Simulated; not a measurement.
YScO$_{2}$: geometry relaxation (part 1 of 2)

The run: geometry relaxation of YScO$_{2}$ (R-3m, 4 atoms in the cell). Method and program: DFT LDA, scalar-relativistic, plane waves, PAW, no spin polarisation.

The structure derives from a Materials Project entry.

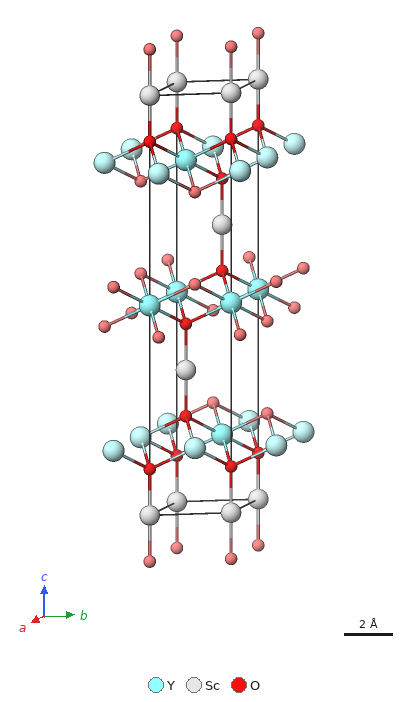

The starting structure (ball-and-stick view of the cell 3 times as large as that of the calculation, set on its symmetry axes, seen slightly off an axis; neighbours outside the cell are drawn fainter). An atom can appear more than once, as a periodic image.

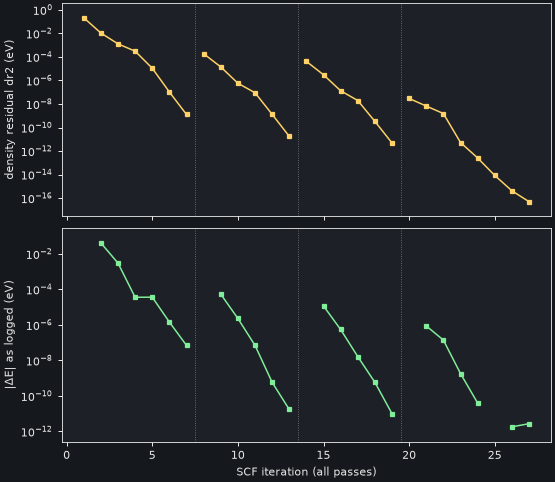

Convergence of the self-consistent field: density residual dr2 and size of the energy change against the SCF iteration. The dotted lines part the SCF passes of the relaxation: geometry steps, rejected trials and re-solves on a re-selected basis. The passes take 7, 6, 6 and 8 iterations.

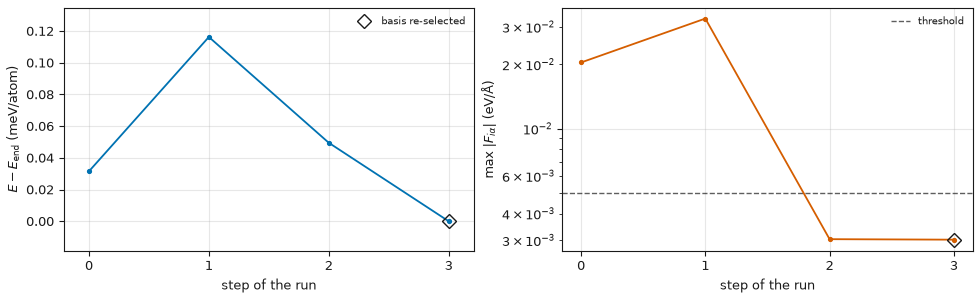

Progress of the relaxation, step by step (the first geometry is step 0 here and step 1 in the log). Over 2 geometry steps the energy rises by next to nothing (0.0 meV per atom). Largest force component: 0.02 eV/Å at the start, 0.003 eV/Å at the end. Pressure: 0.08 GPa at the start and −0.01 GPa at the end. The atoms keep their places relative to the cell (all moves are under 0.005 Å). A last SCF at the same geometry on a re-selected plane-wave basis shifts the energy by next to nothing (0.0 meV per atom).

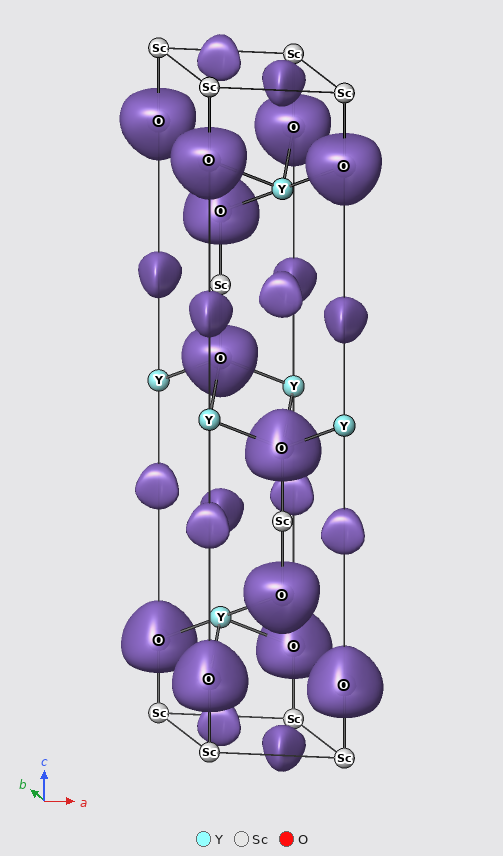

Isosurface of the ELF at 0.6 (purple), seen at an oblique angle. Core shells and regions of very low density are left out. Sticks mark near contacts. The outline is the cell set on symmetry axes. Values along the shortest contacts: Sc–O (1.98 Å): the ELF peaks at about 0.85 in the valence shell of O, 0.6 Å from its nucleus, and drops to about 0.20 between the two atoms (a polar contact without a shared pair, in a metal). Y–O (2.26 Å): the ELF peaks at about 0.80 in the valence shell of O, 0.6 Å from its nucleus, and drops to about 0.15 between the two atoms (no shared pair; the contact is polar). The fields are those of the smooth PAW valence density.

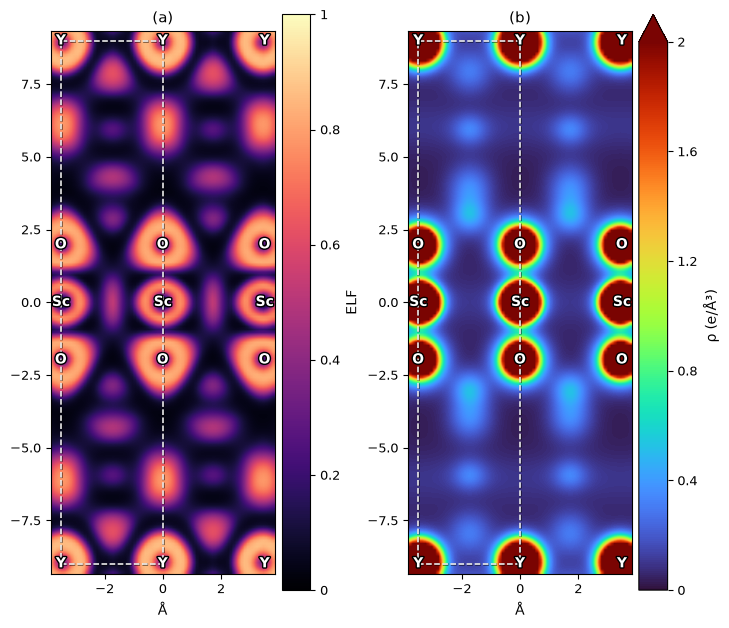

(a) electron localisation function; (b) valence charge density (pseudo) on the (100) plane of the conventional cell. The section cuts through Y, Sc and O sites. Sc–O (1.98 Å): the density is about 0.7 e/Å³ at the midpoint; the ELF peaks at about 0.85 in the valence shell of O, 0.6 Å from its nucleus, and drops to about 0.20 between the two atoms (no shared pair; the contact is polar). Away from the nuclei the density in this plane falls to 0.03 e/Å³ at its lowest. The strong features right at Y and Sc lie inside the PAW spheres (semicore, d or f shells) and say nothing about bonding.

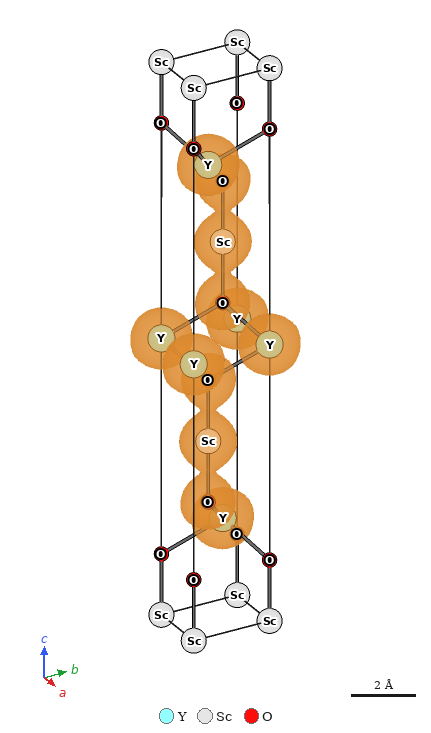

Isosurface of the valence pseudo-density at 0.6 e/Å³ (orange), seen slightly off an axis. Sticks mark near contacts. The outline is the cell set on symmetry axes. At this value the density breaks into separate islands; it holds about 75 % of the electrons treated as valence (semicore included). It is pinched off along the Y–O (2.26 Å) contacts. On the grid the lowest density along these lines, outside the cores, is 0.7 e/Å³ (Sc–O, 1.98 Å) and 0.44 e/Å³ (Y–O, 2.26 Å).

The input and output of the run follow.

### The input
```yaml
crystal:
  lattice:
    - [1.7484320542, 1.0094577172, 5.9978397725]
    - [-1.7484320542, 1.0094577172, 5.9978397725]
    - [0.0, -2.0189154343, 5.9978397725]
  atoms:
    - { symbol: "Y", position: [0.5, 0.5, 0.5] }
    - { symbol: Sc, position: [0.0, 0.0, 0.0] }
    - { symbol: O, position: [0.1099689974, 0.1099689974, 0.1099689974] }
    - { symbol: O, position: [0.8900310026, 0.8900310026, 0.8900310026] }
basis:
  ecutwfc: 420
kpoints:
  mp_grid: { grid: [12, 12, 12] }
hamiltonian:
  xc: lda
scf:
  occupations: { method: gaussian, width: 0.01 }
output:
  forces: true
  stress: true
  eigenvalues: true
  write_density: true
  write_potential: true
  elf: true
  volumetric_format: npy
relax:
  adjacent_minimum: "off"
  f_tol: 0.005
  max_steps: 80
  cell: { stress_tol: 0.05 }
```

Launch command:
```bash
dft run input.yaml --threads 1 --pin off --max-ram 3072MiB --backend cpu --events-out ev --progress --plain --runs-dir out
```

### Output
```
basis.fft_grid_basis auto: the FFT boxes are laid along the combinations [[1, -1, 0], [0, 1, 0], [0, -1, 1]] of the cell's own vectors, 3.497, 6.329 and 3.497 Å long. The dense box has 24×45×24 points. Along the cell's own vectors, as sized, it would have 45×45×45, 3.52 times as many. Of the 12 symmetry operations that the crystal satisfies within crystal.symmetry.tolerance (time reversal apart; of a slab, those that keep its plane) the dense box along the cell's own vectors carries 12, and the one as laid loses 8 of those. basis.fft_grid_basis: typed keeps the cell's own vectors: state it where this run's energies or levels are differenced outside the engine with another run's, or held beside a run that keeps those vectors. Those combinations have planes normal to reciprocal vector 3, as the cell's own vectors have. Each planar average written beside output.write_density, output.write_potential has a row for each plane of the box: 24. The volumetric files lie along those combinations, not along the cell's own vectors: a cube or XSF file states them, and fields.json those of NumPy files.
Engine: dft, aarch64-unknown-linux-gnu
Pseudopotentials: kind: paw
Pseudopotential: Y, paw, valence charge 11, recommended cutoff 420 eV (normal), Y.paw
Pseudopotential: Sc, paw, valence charge 11, recommended cutoff 420 eV (normal), Sc.paw
Pseudopotential: O, paw, valence charge 6, recommended cutoff 420 eV (normal), O.paw
Functional definition: SPW92
  exchange = slater_x
  correlation = pw_c
Crystal: 4 atoms, lattice volume = 63.516 Å³
Basis set: ecut = 420 eV, 1245 PW (Γ), FFT grids on a1−a2, a2, −a2+a3
Bands: 21, of which v1, the nominal top of the filled ones, is band 17 counted from 1 (16 counted from 0)
Symmetry: 12 space group operations
Space group: R-3m (ITA 166), of the structure as read, at distance tolerance 4.0e-5 Å
k-points: 189 of 1728
Non-local potential: Y, projectors of the file, l = 0: 3, l = 1: 2, l = 2: 2, l = 3: 1
Non-local potential: Sc, projectors of the file, l = 0: 3, l = 1: 2, l = 2: 3, l = 3: 1
Non-local potential: O, projectors of the file, l = 0: 2, l = 1: 2, l = 2: 1
PAW form: soft (Blöchl's): semilocal exchange-correlation on the pseudo side does not see the compensation charge
PAW frozen core: Y, regenerated for the run's functional, and the local potential with it (the file was generated under x = pbe(κ = 0.804, μ = 0.2195149727645171), c = pbe(β = 0.06672455060314922))
PAW frozen core: Sc, regenerated for the run's functional, and the local potential with it (the file was generated under x = pbe(κ = 0.804, μ = 0.2195149727645171), c = pbe(β = 0.06672455060314922))
PAW frozen core: O, regenerated for the run's functional, and the local potential with it (the file was generated under x = pbe(κ = 0.804, μ = 0.2195149727645171), c = pbe(β = 0.06672455060314922))
PAW one-centre angular grid: Y, 590 points (default); XC on 64 Gauss nodes
PAW one-centre angular grid: Sc, 590 points (default); XC on 64 Gauss nodes
PAW one-centre angular grid: O, 110 points (default); XC on 64 Gauss nodes
Initial density: superposition of atomic densities (neutral atoms: chi_scale 0, normalization atom), corrected by the library's trained network
Initial wavefunctions: pseudopotential atomic-orbital guess
Functional: x = slater, c = lda
SCF iter   1: F=—  HF=-6952.268112 eV  |F-HF|=—  |Δ(HF+E_count)|=         —  Δρ=1.78e-2  dr2=2.11e-1  ethr=1.77e-3  ⟨swp⟩=5.2  Hψ=18298  notcnv=0
preconditioner: auto → Kerker (q_TF=auto, 2.458 Å⁻¹)  [metal: Δε(μ)=0.011 eV  Ē_g=9.238 eV  σ=0.010 eV  W_gap=0.46  n_scr=16 (ndim 8)  ℏωp=19.8 eV  f_vac=0.000  D(μ)=1.80/eV (n_scr^D=16)]
SCF iter   2: F=—  HF=-6952.226751 eV  |F-HF|=—  |Δ(HF+E_count)|=   4.14e-2  Δρ=5.39e-3  dr2=1.07e-2  ethr=6.19e-4  ⟨swp⟩=2.0  Hψ=7498  notcnv=0
preconditioner: auto → none  [insulator: Δε(μ)=0.024 eV  Ē_g=9.452 eV  σ=0.010 eV  W_gap=0.63  n_scr=16 (ndim 8)  ℏωp=19.8 eV  f_vac=0.000  D(μ)=1.17/eV (n_scr^D=2)  ε∞_Penn≈5.4]
SCF iter   3: F=—  HF=-6952.223722 eV  |F-HF|=—  |Δ(HF+E_count)|=   3.03e-3  Δρ=2.07e-3  dr2=1.28e-3  ethr=3.16e-5  ⟨swp⟩=2.3  Hψ=6392  notcnv=0
SCF iter   4: F=—  HF=-6952.223686 eV  |F-HF|=—  |Δ(HF+E_count)|=   3.61e-5  Δρ=8.25e-4  dr2=3.07e-4  ethr=3.77e-6  ⟨swp⟩=2.1  Hψ=5968  notcnv=0
SCF iter   5: F=—  HF=-6952.223649 eV  |F-HF|=—  |Δ(HF+E_count)|=   3.65e-5  Δρ=1.60e-4  dr2=1.09e-5  ethr=9.04e-7  ⟨swp⟩=2.3  Hψ=5588  notcnv=0
SCF iter   6: F=—  HF=-6952.223650 eV  |F-HF|=—  |Δ(HF+E_count)|=   1.45e-6  Δρ=1.76e-5  dr2=1.04e-7  ethr=3.21e-8  ⟨swp⟩=2.5  Hψ=6176  notcnv=0
SCF iter   7: F=-6952.223650 eV  HF=-6952.223650 eV  |F-HF|=7.73e-11  |Δ(HF+E_count)|=   7.04e-8  Δρ=2.04e-6  dr2=1.28e-9  ethr=2.94e-10  ⟨swp⟩=7.6  Hψ=22783  notcnv=0
the search or the solves at the SCF's close seem to have found levels that the self-consistency loop had missed (the run counts 2). By its estimate they hold under 1e-12 electrons; where the run keeps them, the occupations were computed again with them
SCF 1 converged in 7 iterations: F = -6952.223650 eV  dr2 = 1.28e-9
  greatest PAW one-centre occupation: 0.998 electrons in one spin orbital (limit 2), on the Sc atom at site 1 (counted from 0), in its partial waves of l = 0
relax step   1: F+E_penalty+E_count = -6952.22365049 eV  Δ(F+E_penalty+E_count) = +0.000e0 eV  max|allowed force component| = 2.044e-2 eV/Å  Δτ_max = 0.0000 Å  P = +0.083 GPa  Ω = 63.516 Å³  (7 SCF iters, dr2 threshold 1.00e-7 eV, accepted)
Crystal: 4 atoms, lattice volume = 63.635 Å³
Basis set: ecut = 420 eV, 1249 PW (Γ), FFT grids on a1−a2, a2, −a2+a3
Initial density: handed on by an earlier stage of this run
Initial wavefunctions: those handed on with the density
iter 1 solved again at ethr=5.65e-7 eV; its pass at ethr=3.10e-3 eV (dr2=1.92e-4 eV) is discarded
```

Run time: the LDA cell relaxation behind this (4 atoms in its input) took 1.9 min (wall time) on one thread of Arm Neoverse N1, with a peak memory of 0.51 GiB. The host was shared, and the program was a development build.
